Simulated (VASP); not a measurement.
# InP with r2SCAN: from relaxation to properties, part 2 of 2

What structure and properties does r2SCAN give InP, and how near are they to the measured ones? Left out of this account: 1 further run (core levels: core levels are not valid at this level). The start is a cell from a database of measured crystal structures.

VASP 6.6.1, plane waves and PAW; the level of theory is named at each step.

So far, gap on the k-mesh (eV): 1.04 in steps 2, 3, 4, 6 and 9. The relaxed cell has a = 5.904 Å (conventional setting).

### Step 10. Bands along the symmetry lines (r2SCAN + SOC)

This step: r2SCAN, spin-orbit coupling; plane waves and PAW (In_d, P) (VASP 6.6.1).

The mesh alone shows little of the dispersion and can miss band extrema, so KPOINTS_OPT adds a path through the symmetry points after the self-consistent cycle. Spin-orbit coupling needs spinors and the noncollinear program, where each band holds one electron.

Input file INCAR:

```
SYSTEM = InP
PREC = Accurate
ENCUT = 400
EDIFF = 1E-06
NELM = 100
ISMEAR = 0
SIGMA = 0.05
LREAL = .FALSE.
ALGO = Normal
METAGGA = R2SCAN
LASPH = .TRUE.
LNONCOLLINEAR = .TRUE.
MAGMOM = 0 0 0 0 0 0
NBANDS = 30
GGA_COMPAT = .FALSE.
LSORBIT = .TRUE.
LORBIT = 11
LWAVE = .FALSE.
LCHARG = .FALSE.
KPAR = 2
```

Input file POSCAR:

```
InP
1.0
    0.0000000000      2.9518881636      2.9518881636
    2.9518881636      0.0000000000      2.9518881636
    2.9518881636      2.9518881636      0.0000000000
In P
1 1
Direct
    0.0000000000      0.0000000000      0.0000000000
    0.2500000000      0.2500000000      0.2500000000
```

Input file KPOINTS:

```
Automatic mesh
0
Gamma
5 5 5
0 0 0
```

Input file KPOINTS_OPT:

```
Line mode
16
Line-mode
Reciprocal
  0.00000000   0.00000000   0.00000000 GAMMA
  0.50000000   0.00000000   0.50000000 X

  0.50000000   0.00000000   0.50000000 X
  0.50000000   0.25000000   0.75000000 W

  0.50000000   0.25000000   0.75000000 W
  0.37500000   0.37500000   0.75000000 K

  0.37500000   0.37500000   0.75000000 K
  0.00000000   0.00000000   0.00000000 GAMMA

  0.00000000   0.00000000   0.00000000 GAMMA
  0.50000000   0.50000000   0.50000000 L

  0.50000000   0.50000000   0.50000000 L
  0.62500000   0.25000000   0.62500000 U

  0.62500000   0.25000000   0.62500000 U
  0.50000000   0.25000000   0.75000000 W

  0.50000000   0.25000000   0.75000000 W
  0.50000000   0.50000000   0.50000000 L

  0.50000000   0.50000000   0.50000000 L
  0.37500000   0.37500000   0.75000000 K

  0.62500000   0.25000000   0.62500000 U
  0.50000000   0.00000000   0.50000000 X
```

Potentials, in the order of the species: In_d and P (PBE family, release 64).

The run is started by

```console
$ mpirun -np 2 vasp_ncl
```

Wall time 23 min (2 MPI ranks of AMD EPYC 7571, shared host); peak memory 0.49 GiB; 42 min of CPU time.

This step gave:

```
bands                             : 30
irreducible k-points              : 14
Fermi energy                      : 5.034 eV
pressure                          : 0.02340 GPa
least gap on mesh and path        : 1.009 eV
least direct gap on mesh and path : 1.009 eV
```

On-site spin-orbit energy by atom:

```
atom  on-site spin-orbit energy (eV)
 In1                         -0.0675
  P2                         -0.0010
```

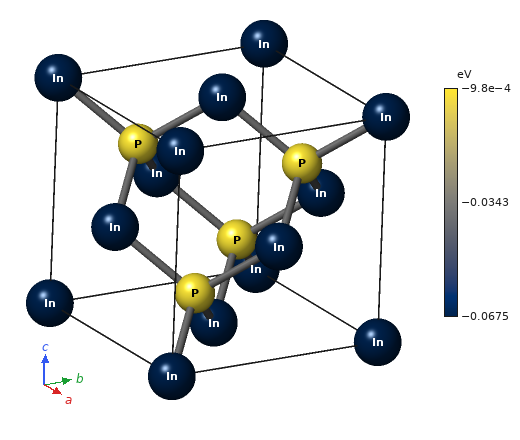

Atoms coloured by on-site spin-orbit energy. Bonds to atoms that aren't drawn are left out. Some periodic images of atoms are drawn too.

Electronic bands along the path, in eV, zero at the valence-band top; v1 is the highest filled band, c1 the lowest empty one:

```csv
point,v4,v3,v2,v1,c1,c2,c3,c4
Γ,0.00,0.00,0.00,0.00,1.01,1.01,4.11,4.11
X,-2.41,-2.41,-2.33,-2.33,2.00,2.00,2.51,2.51
W,-3.06,-3.00,-2.94,-2.88,4.54,4.54,4.67,4.69
K,-3.39,-3.30,-1.99,-1.98,2.61,2.62,4.67,4.69
Γ,0.00,0.00,0.00,0.00,1.01,1.01,4.11,4.11
L,-1.06,-1.06,-0.96,-0.96,1.77,1.77,5.04,5.04
U,-3.39,-3.30,-1.99,-1.98,2.61,2.62,4.67,4.69
W,-3.06,-3.00,-2.94,-2.88,4.54,4.54,4.67,4.69
L,-1.06,-1.06,-0.96,-0.96,1.77,1.77,5.04,5.04
K,-3.39,-3.30,-1.99,-1.98,2.61,2.62,4.67,4.69
jump to U,-3.39,-3.30,-1.99,-1.98,2.61,2.62,4.67,4.69
X,-2.41,-2.41,-2.33,-2.33,2.00,2.00,2.51,2.51
```

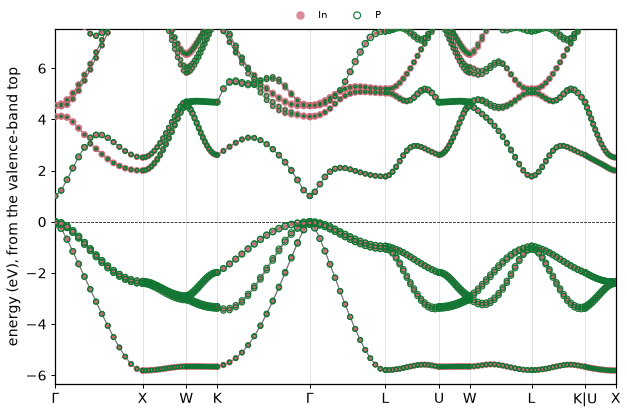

Electronic bands along the path; dots are coloured as in the legend, and their area grows with the weight.

The gap moves by -0.03 eV against r2SCAN, which ran on another mesh.

### Step 11. A semilocal run for the hybrid's start

This step: r2SCAN; plane waves and PAW (In_d, P) (VASP 6.6.1).

A hybrid converges badly from random orbitals, so a cheap semilocal run writes a WAVECAR on the same mesh first.

Input file INCAR:

```
SYSTEM = InP
PREC = Accurate
ENCUT = 400
EDIFF = 1E-05
NELM = 100
ISMEAR = 0
SIGMA = 0.05
LREAL = .FALSE.
ALGO = Normal
METAGGA = R2SCAN
LASPH = .TRUE.
NBANDS = 15
LORBIT = 11
LWAVE = .TRUE.
LCHARG = .FALSE.
KPAR = 2
```

POSCAR is that of step 10.

Input file KPOINTS:

```
Automatic mesh
0
Gamma
4 4 4
0 0 0
```

The run is started by

```console
$ mpirun -np 2 vasp_std
```

The job ended after 27 s (2 MPI ranks; peak memory 0.25 GiB; 50 s of CPU time).

A gap read on the k-mesh alone can miss the band edges.

Numbers from this step:

* SCF cycles: 12
* bands: 15
* irreducible k-points: 8
* free energy (TOTEN): -32.20 eV
* Fermi energy: 5.066 eV
* pressure: 0.1981 GPa
* gap on the k-mesh: 1.030 eV
* least direct gap on the k-mesh: 1.030 eV

### Step 12. Band structure (HSE06)

This step: HSE06; plane waves and PAW (In_d, P) (VASP 6.6.1).

HSE06 mixes in a quarter of exact exchange at short range, at far higher cost; in semiconductors this cures much of the gap error, while metals seldom gain.

Input file INCAR:

```
SYSTEM = InP
PREC = Accurate
ENCUT = 400
EDIFF = 1E-06
NELM = 100
ISMEAR = 0
SIGMA = 0.05
LREAL = .FALSE.
ALGO = Normal
LHFCALC = .TRUE.
AEXX = 0.25
GGA = PE
HFSCREEN = 0.2
LASPH = .TRUE.
NBANDS = 15
PRECFOCK = Fast
LORBIT = 11
LWAVE = .FALSE.
LCHARG = .FALSE.
KPAR = 2
```

POSCAR is that of step 11.

KPOINTS is that of step 11.

Changes to KPOINTS_OPT since step 10:

```diff
@@ -1,3 +1,3 @@
 Line mode
-16
+6
 Line-mode
```

The run starts from files that an earlier step left in the folder.

The run is started by

```console
$ mpirun -np 2 vasp_std
```

It took 12 min on 2 MPI ranks; peak memory 0.45 GiB; 25 min of CPU time.

The k-mesh is coarse for exact exchange; levels may shift by about 0.1 eV on a finer one.

This step gave:

```yaml
scf_cycles: 7
free_energy_toten: -9.931 eV
fermi_energy: 4.778 eV
least_gap_on_mesh_and_path: 1.418 eV
least_direct_gap_on_mesh_and_path: 1.418 eV
```

The electronic bands at the labelled points (eV, zero at the valence-band top; v1 is the highest filled band, c1 the lowest empty one):

```
    point     v3     v2     v1    c1    c2     c3     c4
        Γ   0.00   0.00   0.00  1.42  4.93   4.93   4.93
        X  -6.14  -2.46  -2.46  2.42  3.02  10.31  10.78
        W  -5.97  -3.12  -3.04  5.06  5.33   6.47   7.06
        K  -5.98  -3.48  -2.05  3.08  5.26   8.51   8.56
        Γ   0.00   0.00   0.00  1.42  4.93   4.93   4.93
        L  -6.12  -1.03  -1.03  2.23  5.67   5.67   8.02
        U  -5.98  -3.48  -2.05  3.08  5.26   8.51   8.56
        W  -5.97  -3.12  -3.04  5.06  5.33   6.47   7.06
        L  -6.12  -1.03  -1.03  2.23  5.67   5.67   8.02
        K  -5.98  -3.48  -2.05  3.08  5.26   8.51   8.56
jump to U  -5.98  -3.48  -2.05  3.08  5.26   8.51   8.56
        X  -6.14  -2.46  -2.46  2.42  3.02  10.31  10.78
```

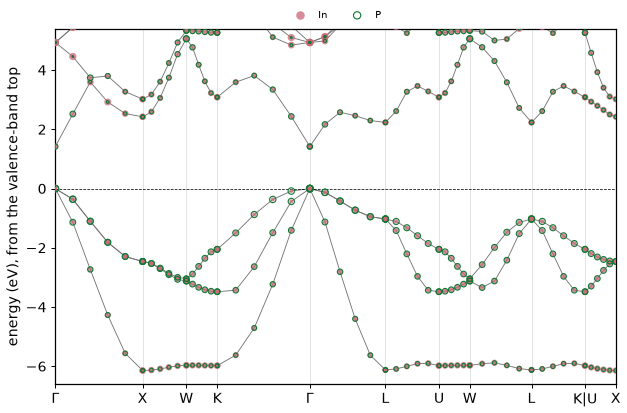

Electronic bands along the path; dots are coloured as in the legend, and their area grows with the weight.

The gap moves by +0.38 eV against r2SCAN, which ran on another mesh.

### Step 13. Band structure (TB-mBJ)

This step: TB-mBJ; plane waves and PAW (In_d, P) (VASP 6.6.1).

The mesh alone shows little of the dispersion and can miss band extrema, so KPOINTS_OPT adds a path through the symmetry points after the self-consistent cycle. TB-mBJ is a local potential fitted to gaps: it costs far less than a hybrid but gives no energy.

Input file INCAR:

```
SYSTEM = InP
PREC = Accurate
ENCUT = 400
EDIFF = 1E-06
NELM = 150
ISMEAR = 0
SIGMA = 0.05
LREAL = .FALSE.
ALGO = Normal
METAGGA = MBJ
LASPH = .TRUE.
NBANDS = 21
LORBIT = 11
LWAVE = .FALSE.
LCHARG = .FALSE.
KPAR = 2
```

POSCAR is that of step 12.

Input file KPOINTS:

```
Automatic mesh
0
Gamma
7 7 7
0 0 0
```

Changes to KPOINTS_OPT since step 12:

```diff
@@ -1,3 +1,3 @@
 Line mode
-6
+16
 Line-mode
```

The run is started by

```console
$ mpirun -np 2 vasp_std
```

The job ended after 2.2 min (2 MPI ranks; peak memory 0.28 GiB).

This functional is a potential without an energy, so its energies, forces and stress mean nothing and are not read.

Numbers from this step:

```
SCF cycles                        : 41
bands                             : 21
irreducible k-points              : 20
Fermi energy                      : 5.159 eV
least gap on mesh and path        : 1.547 eV
least direct gap on mesh and path : 1.547 eV
```

The electronic bands at the labelled points (eV, zero at the valence-band top; v1 is the highest filled band, c1 the lowest empty one):

```csv
point,v4,v3,v2,v1,c1,c2,c3,c4
Γ,-11.15,0.00,0.00,0.00,1.55,4.73,4.73,4.74
X,-8.97,-5.27,-2.09,-2.09,2.53,2.97,9.81,10.32
W,-8.91,-5.12,-2.64,-2.56,4.85,4.92,6.22,6.85
K,-8.99,-5.13,-2.94,-1.74,3.08,4.96,8.05,8.12
Γ,-11.15,0.00,0.00,0.00,1.55,4.73,4.73,4.74
L,-9.58,-5.24,-0.87,-0.87,2.26,5.41,5.41,7.89
U,-8.99,-5.13,-2.94,-1.74,3.08,4.96,8.05,8.12
W,-8.91,-5.12,-2.64,-2.56,4.85,4.92,6.22,6.85
L,-9.58,-5.24,-0.87,-0.87,2.26,5.41,5.41,7.89
K,-8.99,-5.13,-2.94,-1.74,3.08,4.96,8.05,8.12
jump to U,-8.99,-5.13,-2.94,-1.74,3.08,4.96,8.05,8.12
X,-8.97,-5.27,-2.09,-2.09,2.53,2.97,9.81,10.32
```

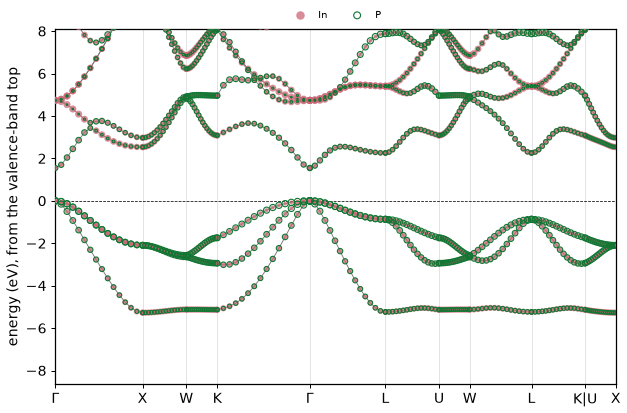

Electronic bands along the path; dots are coloured as in the legend, and their area grows with the weight.

The gap moves by +0.51 eV against r2SCAN.

### Step 14. A single point (r2SCAN), changed input

This step: r2SCAN; plane waves and PAW (In_d, P) (VASP 6.6.1).

A single point gives energy, forces and stress at these settings. Some settings are moved from the usual, to see what they do.

Input file INCAR:

```
SYSTEM = InP
PREC = Accurate
ENCUT = 400
EDIFF = 1E-06
NELM = 100
ISMEAR = 0
SIGMA = 0.05
LREAL = .FALSE.
ALGO = Normal
METAGGA = R2SCAN
LASPH = .TRUE.
NBANDS = 15
LORBIT = 11
LWAVE = .FALSE.
LCHARG = .FALSE.
KPAR = 2
ISIF = 2
IMIX = 1
AMIX = 0.4
```

POSCAR is that of step 13.

KPOINTS is that of step 13.

The run is started by

```console
$ mpirun -np 2 vasp_std
```

Run time: 69 s. Hardware: 2 MPI ranks; peak memory 0.25 GiB.

IMIX and AMIX act on the way to self-consistency or on speed; a fully converged result doesn't depend on them, though slow mixing can meet EDIFF with the stress still off.

Numbers from this step:

| Property | Result |
| --- | --- |
| SCF cycles | 19 |
| bands | 15 |
| free energy (TOTEN) | -32.29 eV |
| Fermi energy | 5.066 eV |
| pressure | -0.003507 GPa |
| gap on the k-mesh | 1.040 eV |
| least direct gap on the k-mesh | 1.040 eV |

Against the sound run “Single point with fields (r2SCAN)”, the energy at zero smearing moves by -0.0 meV an atom, the pressure by -0.04 GPa and the gap by -0.00 eV.

### Step 15. What came out

```yaml
relaxed_volume: 25.72 Å³/atom
relaxed_conventional_cell_a_b_c: 5.904, 5.904, 5.904 Å
space_group_after_relaxing_within_0p02_a: F-43m (No. 216)
band_gap: 1.04 eV, direct
gap_among_the_points_of_the_dos_mesh_alone_an_upper_bound: 1.04 eV
highest_zone_centre_mode: 295 cm⁻¹
bulk_modulus_hill: 68.4 GPa
shear_modulus_hill: 34.5 GPa
debye_temperature_from_the_elastic_constants: 305 K
strongest_peak_of_eps_2_mean_over_directions: 4.50 eV
eps_1_at_zero_frequency_no_local_fields_mean: 10.2
band_gap_r2scan_soc: 1.01 eV, direct
band_gap_hse06: 1.42 eV, direct
band_gap_tb_mbj: 1.55 eV, direct
```

**Reading.** With r2SCAN, InP relaxes to 25.72 Å³/atom in space group F-43m (held by the symmetry of the run) and has a direct gap of 1.04 eV (1.42 eV with HSE06). Against the listed cell the volume lies +1.8 %. Zone-centre phonons (r2SCAN): The highest mode in this list at Γ, 295.5 cm⁻¹, is mostly motion of P (79 % of the kinetic energy). Bands along the symmetry lines (r2SCAN + SOC): On this path the gap is direct, 1.01 eV, with the valence top at Γ and the conduction bottom at Γ. Band structure (HSE06): On this path the gap is direct, 1.42 eV, with the valence top at Γ and the conduction bottom at Γ. Band structure (TB-mBJ): The path shows a direct gap of 1.55 eV (valence top at Γ, conduction bottom at Γ). The other levels ran on the cell relaxed with r2SCAN, and without spin-orbit coupling unless named. Semilocal functionals usually underestimate gaps. Modes at Γ alone can't show that the crystal is stable at other wave vectors, and the LO-TO splitting is not included. No search among competing phases was made, and a listed structure need not be the one stable at ambient conditions. All values are for a static lattice at zero temperature.

Computed beside measured:

| quantity | measured | r2SCAN |
| --- | --- | --- |
| Raman mode, TO (cm⁻¹) | 306.9 | 295 (-3.7 %) |

Measured values from pmc:9331096 (2022).

How well it matches: The Raman mode is off by -3.7 %: fair agreement. The grades are ours: good and fair within 3 and 7 % for the Raman mode. For Raman mode the calculation has a static lattice, without zero-point motion or thermal expansion.

[Lines on the potential files, build, host, timing and source positions are cut from VASP's logs without a mark.]

[Logs are printed without paths, hosts, clocks, repeated set-up lines and the standing remarks that a program may print on its own settings, such as how far it seeks lower states.]

[Hosts, paths, dates, database ids (printed as entryN), source tags and the programs' standing remarks are cut or masked in the printed files.]

[A measured line is paired with the nearest computed mode of its activity, which favours agreement.]

[In band tables of VASP the shares of atoms and orbitals are scaled to a sum of 1 inside the atoms' spheres.]
